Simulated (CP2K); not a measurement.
## A series of single points on BaHg

System: BaHg (Pm-3m, 2 atoms in the cell).
Method: Kohn-Sham DFT of a periodic cell, PBE, GTH-PBE with UZH-TZVP basis, no spin polarisation (CP2K 2026.2).

The 6 runs differ only in the geometry, by an even scaling of the cell at fixed fractional positions. The structure derives from a Materials Project entry.

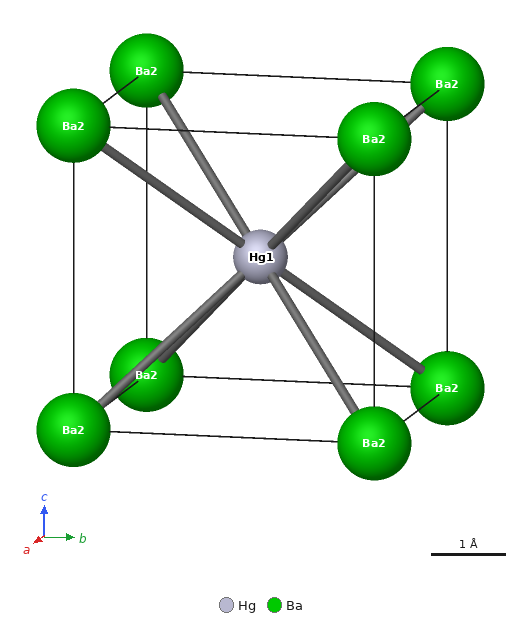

Figure 1. The structure of run 4 (ball-and-stick view of the cell of the calculation, seen slightly off an axis; atoms are numbered from 1 in the order of the input).

**Input of run 4**
```
&GLOBAL
  PROJECT bahg_eos
  RUN_TYPE ENERGY_FORCE
  PRINT_LEVEL LOW
&END GLOBAL
&FORCE_EVAL
  METHOD QS
  STRESS_TENSOR ANALYTICAL
  &DFT
    BASIS_SET_FILE_NAME BASIS_MOLOPT_UZH
    POTENTIAL_FILE_NAME POTENTIAL_UZH
    WFN_RESTART_FILE_NAME previous-RESTART.kp
    &MGRID
      CUTOFF 450
      REL_CUTOFF 60
      NGRIDS 5
    &END MGRID
    &QS
      METHOD GPW
      EPS_DEFAULT 1.0E-10
    &END QS
    &KPOINTS
      SCHEME MONKHORST-PACK 7 7 7
      GAMMA_CENTERED T
      SYMMETRY T
      SYMMETRY_BACKEND SPGLIB
    &END KPOINTS
    &SCF
      SCF_GUESS RESTART
      EPS_SCF 1.0E-6
      MAX_SCF 100
      ADDED_MOS 10
      CHOLESKY OFF
      EPS_EIGVAL 1.0E-7
      &DIAGONALIZATION ON
        ALGORITHM STANDARD
      &END DIAGONALIZATION
      &MIXING ON
        METHOD BROYDEN_MIXING
        ALPHA 0.4
        BETA 1.5
        NBUFFER 8
      &END MIXING
      &SMEAR ON
        METHOD FERMI_DIRAC
        ELECTRONIC_TEMPERATURE 580.23
      &END SMEAR
    &END SCF
    &XC
      &XC_FUNCTIONAL PBE
      &END XC_FUNCTIONAL
    &END XC
    &PRINT
      &KPOINTS ON
      &END KPOINTS
      &MULLIKEN ON
        &EACH
          QS_SCF 0
          GEO_OPT 0
          CELL_OPT 0
          MD 0
        &END EACH
        ADD_LAST NUMERIC
      &END MULLIKEN
      &MO ON
        ENERGIES T
        OCCUPATION_NUMBERS T
        &EACH
          QS_SCF 0
          GEO_OPT 0
          CELL_OPT 0
          MD 0
        &END EACH
        ADD_LAST NUMERIC
      &END MO
    &END PRINT
  &END DFT
  &SUBSYS
    &CELL
      A 4.2064347541 0.0000000000 0.0000000000
      B 0.0000000000 4.2064347541 0.0000000000
      C 0.0000000000 0.0000000000 4.2064347541
      PERIODIC XYZ
    &END CELL
    &COORD
      SCALED
      Hg  0.5000000000 0.5000000000 0.5000000000
      Ba  0.0000000000 0.0000000000 0.0000000000
    &END COORD
    &KIND Hg
      BASIS_SET TZVP-MOLOPT-PBE-GTH-q12
      POTENTIAL GTH-PBE-q12
    &END KIND
    &KIND Ba
      BASIS_SET TZVP-MOLOPT-PBE-GTH-q10
      POTENTIAL GTH-PBE-q10
    &END KIND
    &PRINT
      &ATOMIC_COORDINATES ON
      &END ATOMIC_COORDINATES
      &CELL ON
      &END CELL
      &SYMMETRY ON
      &END SYMMETRY
    &END PRINT
  &END SUBSYS
  &PRINT
    &FORCES ON
    &END FORCES
    &STRESS_TENSOR ON
    &END STRESS_TENSOR
  &END PRINT
&END FORCE_EVAL
```

Command:
```bash
OMP_NUM_THREADS=1 cp2k.psmp -i bahg_eos.inp -o bahg_eos.out
```

Run 2 differs from it as follows:
```diff
-      A 4.2064347541 0.0000000000 0.0000000000
-      B 0.0000000000 4.2064347541 0.0000000000
-      C 0.0000000000 0.0000000000 4.2064347541
+      A 4.1222833866 0.0000000000 0.0000000000
+      B 0.0000000000 4.1222833866 0.0000000000
+      C 0.0000000000 0.0000000000 4.1222833866
```

**Results, with one run withheld**

```csv
run,volume per atom (Å³),"free energy per atom, from the lowest run given (meV)",pressure (GPa)
1,34.296,23.80,2.59
2,35.025,?,?
3,35.755,6.48,1.26
4,37.215,0.00,0.20
5,37.944,0.11,−0.24
6,38.674,2.11,−0.63
```

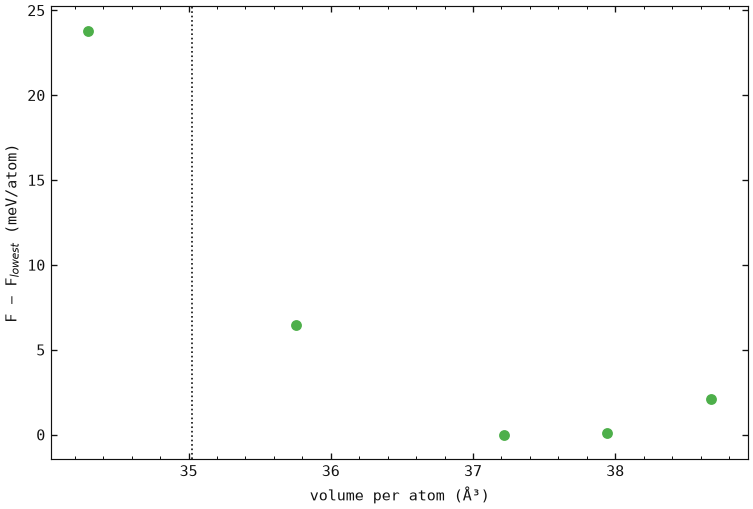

Figure 2. Free energy per atom of the runs given; the dotted line marks run 2.

Fit the runs given and predict run 2.

A cubic polynomial in V^(−2/3) (the Birch–Murnaghan form), fitted to the 5 runs given, misses them by under 0.01 meV per atom. With x = V^(−2/3) − 0.09052 Å⁻², it reads F = 1.1396 + 2031.2 x + 7.759e+05 x² + 4.3551e+06 x³ (meV per atom). At run 2 it gives 13.63 meV per atom, and the run itself gives 13.63. The slope of the fit gives a pressure −dF/dV of 1.89 GPa there, and the run prints 1.89 GPa. The fit has its minimum at 37.539 Å³ per atom, where V d²F/dV² gives 22.9 GPa: the bulk modulus at this level, since symmetry fixes the shape and the positions.

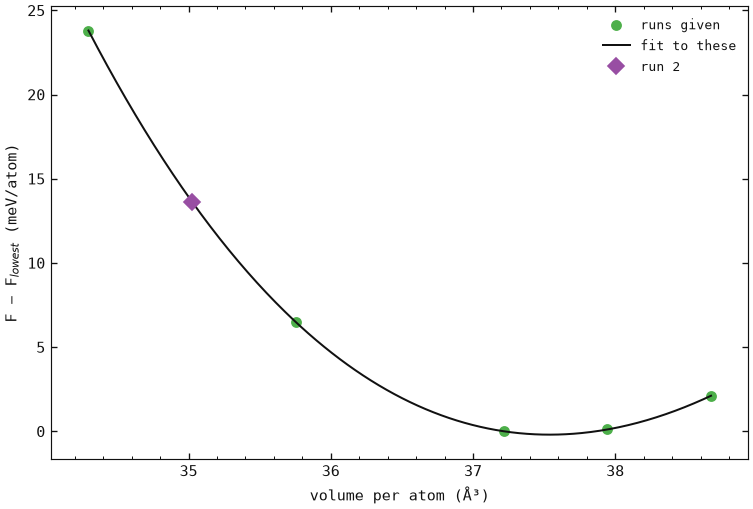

Figure 3. The fit and the withheld run.

**Some lines of the output (run 2)**
```
[...]
 CELL| Volume [angstrom^3]:                                            70.050870
 CELL_REF| Volume [angstrom^3]:                                        70.050870
                        Smear method:                                FERMI_DIRAC
  Step     Update method      Time    Convergence         Total energy    Change
  Fermi energy:                                                 0.26618538549721
  Total energy:                                               -66.58357652358620
  Total energy (extrapolated to T->0):                        -66.58331954984831
 MO| E(Fermi):            0.266185 a.u.          7.243273 eV
```

Notes: Spin–orbit coupling is left out, which matters for Hg.

Run times: 6 timed runs behind this (PBE single point; inputs of 2 atoms) took 46 to 68 s of wall time each (median 51 s), on one thread of Arm Neoverse V1. The hosts were shared with other jobs, which can slow a run.
